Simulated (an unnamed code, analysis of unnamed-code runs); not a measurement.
# MgH2 (P4_2/mnm): V_H, q = +1, part 2 of 2

Aim: the structure, spin and electronic states of V_H in MgH2 (P4_2/mnm) with charge +1. The model is a cell of 72 host atoms with 1 H taken out.

unnamed code; plane-wave PAW DFT, PBE; relaxation and single points of a defect supercell at fixed charge in a uniform background.

So far: The structure; Geometry, PBE.

**3. Single point**

Level of this step: plane-wave PAW DFT, PBE; single point of a charged defect supercell on the structure relaxed with PBE (unnamed code).

This run also reports how far each state near the gap is spread.

Input file qp1.point/input.yaml:

```yaml
crystal:
  checkpoint: "../qp1.relax_smeared.run"
  host: checkpoint
total_charge: 1
basis:
  ecutwfc: 420
  xc_grid: 2
hamiltonian:
  xc: pbe
kpoints:
  mp_grid: { grid: [1, 1, 1] }
scf:
  occupations: { method: fermi_dirac, width: 0.01 }
  max_iter: 60
output:
  forces: true
  eigenvalues: true
  charged_corrections:
    epsilon: [4.16, 4.16, 4.21]
    static_epsilon: [11.89, 11.89, 8.5]
    defect_position: [0.402172, 0.597828, 0.5]
  eigenstates: { localisation: true }
  populations: true
  band_densities: [{ bands: [v1, v1] }, { bands: [c1, c1] }]
  write_density: true
  write_potential: true
  volumetric_format: npy
  elf: true
checkpoint:
  read: "../qp1.relax_smeared.run"
  write: "../qp1.point.run"
  compress: false
  write_wavefunctions: false
  write_every: 100000
```

Run with:

```
dft run input.yaml --threads 4 --pin off --max-ram 7536MiB --backend cpu --events-out ev --progress --plain --runs-dir out
```

Numbers of over 12 decimals in the logs are rounded to 6 here.

What it wrote:

```text
[...]
crystal.checkpoint: the structure is that of <dir>, a `relax` run, at its step 5: its result, under pbe at a charge of 1 e; 71 atoms read, 0 with a starting moment; crystal.structure_sha256 for this input is
[...]
Crystal: 71 atoms, lattice volume = 737.467 Å³
Basis set: ecut = 420 eV, 14371 PW (Γ), exchange–correlation on 128×128×128 points (8 copies of the dense FFT grid, shifted against one another)
Bands: 214, of which v1, the nominal top of the filled ones, is band 143 counted from 1 (142 counted from 0)
Symmetry: 1 space group operations
[...]
k-points: 1
[...]
SCF iter   1: F=—  HF=-46932.571051 eV  |F-HF|=—  |Δ(HF+E_count)|=         —  Δρ=5.51e-7  dr2=3.61e-9  ethr=3.99e-12  ⟨swp⟩=4.0  Hψ=503  notcnv=0
[...]
SCF iter   2: F=-46932.571051 eV  HF=-46932.571051 eV  |F-HF|=2.94e-9  |Δ(HF+E_count)|=   3.57e-9  Δρ=3.72e-7  dr2=1.76e-9  ethr=1.26e-12  ⟨swp⟩=7.0  Hψ=893  notcnv=0
SCF 1 converged in 2 iterations: F = -46932.571051 eV  dr2 = 1.76e-9
[...]
SCF converged after 2 iterations
Free energy (F): -46932.571051 eV
[...]
Internal energy: -46932.571051 eV  (E = F + TS)
E sigma→0 (E₀):  -46932.571051 eV
Fermi energy:    3.462093 eV
[...]
--- Forces (eV/Å), atoms counted from 1 ---
  atom   1  Mg     0.00023444    -0.00159477    -0.00092740
  atom   2  Mg     0.00238859    -0.00249430     0.00021854
  [... 22 atoms left out ...]
  atom  25  Mg     0.00430235    -0.00573286     0.00050470
  [... 1 atom left out ...]
  atom  27  H     -0.00082509    -0.00093472     0.00062556
  atom  28  H      0.00157182     0.00047529     0.00146200
  [... 3 atoms left out ...]
  atom  32  H     -0.00079511    -0.00275111    -0.00166045
  [... 1 atom left out ...]
  atom  34  H      0.00069995     0.00158837    -0.00036052
  [... 12 atoms left out ...]
  atom  47  H     -0.00279775     0.00365182     0.00141012
  [... 13 atoms left out ...]
  atom  61  Mg    -0.00047621     0.00066765    -0.00221926
  [... 2 atoms left out ...]
  atom  64  H      0.00186545    -0.00148717    -0.00170492
  [... 2 atoms left out ...]
  atom  67  Mg     0.00096175    -0.00130447     0.00245509
  [... 2 atoms left out ...]
  atom  70  H      0.00068625    -0.00120732     0.00153298
  [... 1 atom left out ...]
  max |Σ_I F_I| component: 2.81e-5 eV/Å
[...]
F Makov-Payne    = n/a  (the rows are of the electrons' constant alone; dft place-levels tells what screens the charge)
[...]
--- Band table (eV) ---
[...]
--- Löwdin populations: 71 sites ---
  site symbol       q [e]
     0     Mg      8.5486
     1     Mg      8.5450
  [... 22 atoms left out ...]
    24     Mg      8.5633
  [... 1 atom left out ...]
    26      H      1.6806
    27      H      1.6806
  [... 3 atoms left out ...]
    31      H      1.6806
  [... 1 atom left out ...]
    33      H      1.6805
  [... 12 atoms left out ...]
    46      H      1.6615
  [... 13 atoms left out ...]
    60     Mg      8.5682
  [... 2 atoms left out ...]
    63      H      1.6771
  [... 2 atoms left out ...]
    66     Mg      8.5682
  [... 2 atoms left out ...]
    69      H      1.6771
  [... 1 atom left out ...]
  spilling = 0.005941 (of n_electrons = 286.000000)
--- Band densities, each state counted as filled ---
  window                                       electrons  max residual (eV)  cut levels
  bands: [v1, v1]                               2.000000             1.9e-9           0
  bands: [c1, c1]                               2.000000             7.4e-5           0
```

The job ended after 2.7 s (4 threads of Intel Xeon Platinum 8375C at 2.90GHz (Ice Lake), shared host; peak memory 0.98 GiB).

States next to the filling edge at the first k-point, on the run's own zero (eigenstates.tsv). The participation number counts the atoms that a state is spread over, of 71; bands count from 0.

```csv
spin,band,energy (eV),occupation,participation,largest share on,share
both,137,1.415,2.00,19.8,H33,0.08
both,138,1.420,2.00,14.2,H3,0.15
both,139,1.474,2.00,17.1,H32,0.08
both,140,1.496,2.00,17.0,H63,0.10
both,141,1.515,2.00,20.9,H12,0.08
both,142,1.517,2.00,17.4,H16,0.08
both,143,5.401,0.00,20.7,Mg67,0.10
both,144,6.578,0.00,58.0,H47,0.02
both,145,6.874,0.00,52.7,Mg2,0.04
both,146,6.879,0.00,33.3,H29,0.06
both,147,6.952,0.00,48.5,Mg30,0.05
```

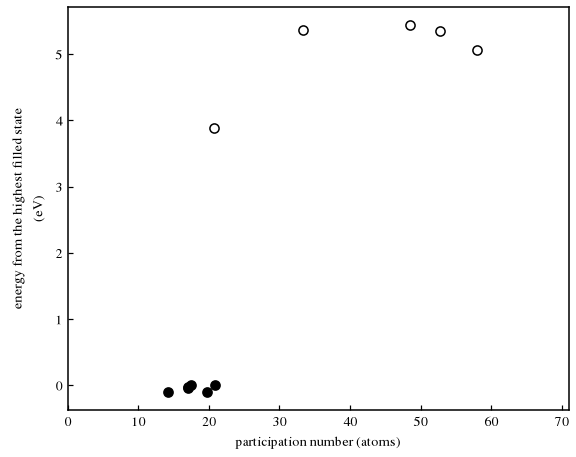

States next to the filling edge at the first k-point: energy against spread. Filled marks are occupied, open marks empty.

Under PBE at the zone centre alone, the highest filled state is spread over 17 of 71 atoms, and the lowest empty one, 3.88 eV above it, is spread over 21 of 71 atoms.

Valence electrons by atom (Löwdin), nearest atoms first, with the excess over far atoms of the same element, which can also hold differences between inequivalent host sites (the log counts sites from 0):

```csv
atom,distance from the centre (Å),electrons,excess
Mg67,2.23,8.568,0.024
Mg61,2.23,8.568,0.024
Mg25,2.24,8.563,0.020
H47,2.40,1.662,-0.023
H34,2.67,1.681,-0.004
H27,2.67,1.681,-0.004
H32,2.67,1.681,-0.004
H28,2.67,1.681,-0.004
```

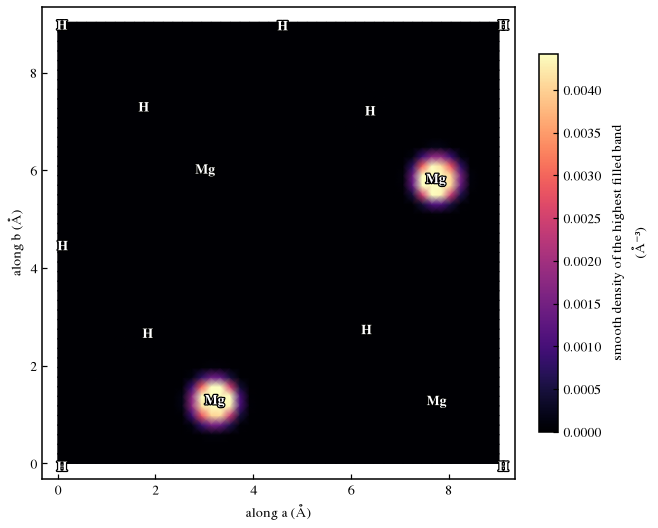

Smooth density of the highest filled band in the ab plane at fractional z = 0.500, through the centre, with atoms of Mg and H within 0.45 Å of it.

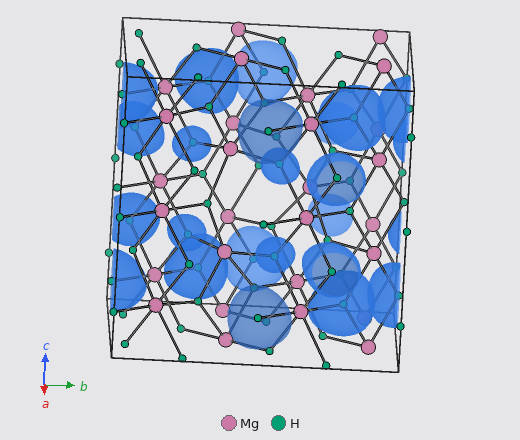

Surface of smooth density of the highest filled band = 0.0091 Å⁻³, which holds about 70 % of the integral of its size. Bonds to atoms that aren't drawn are left out.

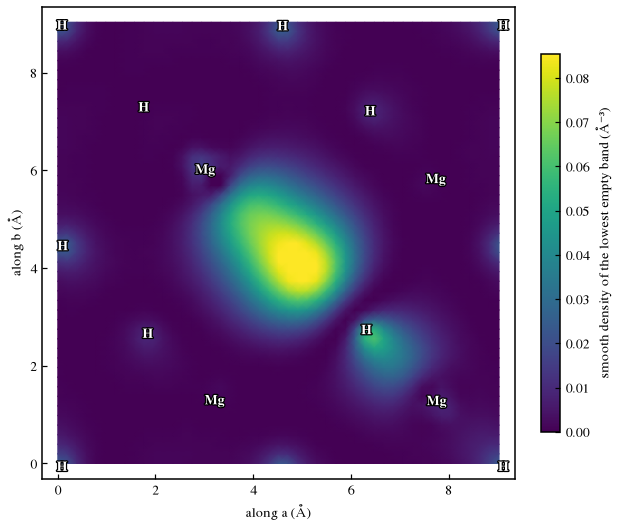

Smooth density of the lowest empty band in the ab plane at fractional z = 0.500, through the centre, with atoms of Mg and H within 0.45 Å of it.

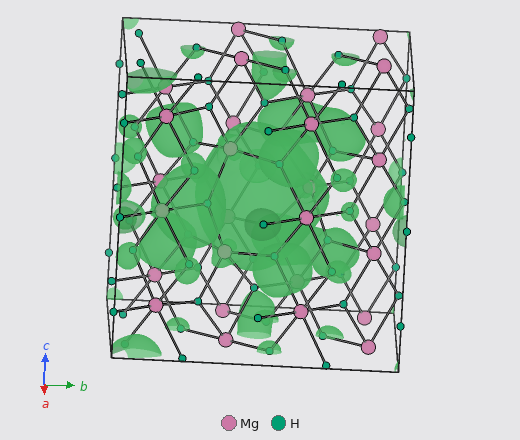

Surface of smooth density of the lowest empty band = 0.0049 Å⁻³, which holds about 70 % of the integral of its size. Bonds to atoms that aren't drawn are left out.

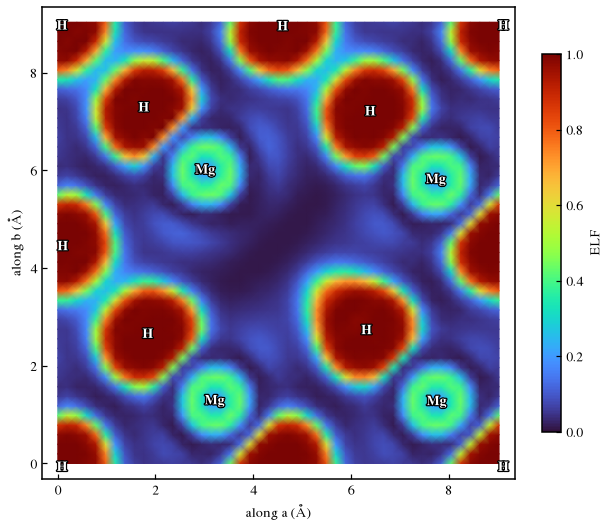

ELF in the ab plane at fractional z = 0.500, through the centre, with atoms of Mg and H within 0.45 Å of it. It is the smooth field of the valence electrons, not physical close to the nuclei.

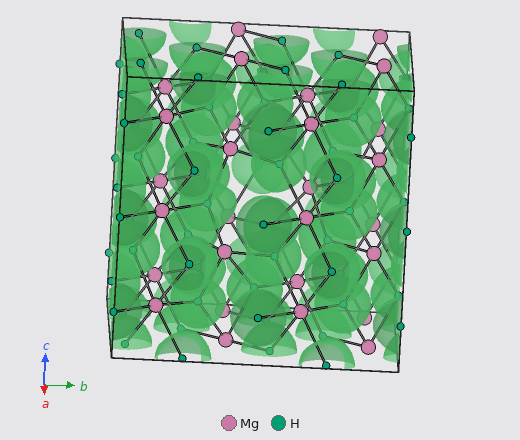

Surface of ELF = 0.85. Bonds to atoms that aren't drawn are left out.

From the caveats of place-levels on the PBE run of this state at the zone centre alone, each cut to its opening words:

- charge +1: its only k-point is the zone centre, where a defect's energies can be off by tenths of an eV or more
- charge +1: its displacements don't fall off away from the defect: farther atoms stand 0.051 Å off the host's places

**4. Summary of results**

```yaml
charge: +1
total_moment: none, the run has no spin polarisation
energy_gained_in_the_first_finished_relaxation_of_this_state_as_set_up: 1.27 eV, from the randomly displaced start
largest_displacement_from_the_ideal_sites: 0.30 Å
atoms_nearest_to_the_centre: Mg 2.23, Mg 2.23, Mg 2.24, H 2.40, H 2.67, H 2.67, H 2.67, H 2.67, H 2.69, H 2.69, H 2.69, H 2.69 Å
correction_by_place_levels_image_charge_and_alignment_pbe: 0.18 eV
highest_filled_state_at_the_first_k_point: spread over 17 of 71 atoms
lowest_empty_state_at_the_first_k_point: 3.88 eV above it, spread over 21 of 71 atoms
```

In words: At charge +1 the cell relaxes by 1.27 eV from its start (a figure that depends in part on that start) in its first finished relaxation; after the last one (PBE) atoms stand up to 0.30 Å from the ideal sites; at the first k-point the highest filled state is spread over 17 of 71 atoms and the lowest empty one lies 3.88 eV above it. place-levels (PBE) holds charge +1 at 0 μB, and puts (+1/0) at 2.63 eV above the valence top, with a gap of 3.72 eV. The energy fell by 1.273 eV from the randomly displaced start; against the sites as typed, Mg25 ends farthest off, by 0.30 Å, once the mean shift is taken out. Against a neutral run at the same places, place-levels reads the difference in charge as narrow (1.24 Å where it is widest against the cell, wide from 1.56 Å); the carrier so read can be that of either run. What this leaves open: sampling at the zone centre alone can move energies of charged and open-shell states by tenths of an eV or more in cells of this size; PBE makes the gap too small and tends to spread out bound carriers.

[Logs are printed without paths, hosts, clocks, repeated set-up lines and the standing remarks that a program may print on its own settings, such as how far it seeks lower states.]

[Hosts, paths, dates, database ids (printed as entryN), source tags and the programs' standing remarks are cut or masked in the printed files.]

[A defect's name tells the site on which it was built; relaxed atoms can leave that site.]

[For some hosts the program warned that the k-mesh of the response run may be too coarse for force constants and the static dielectric constant; such warnings are not shown here.]
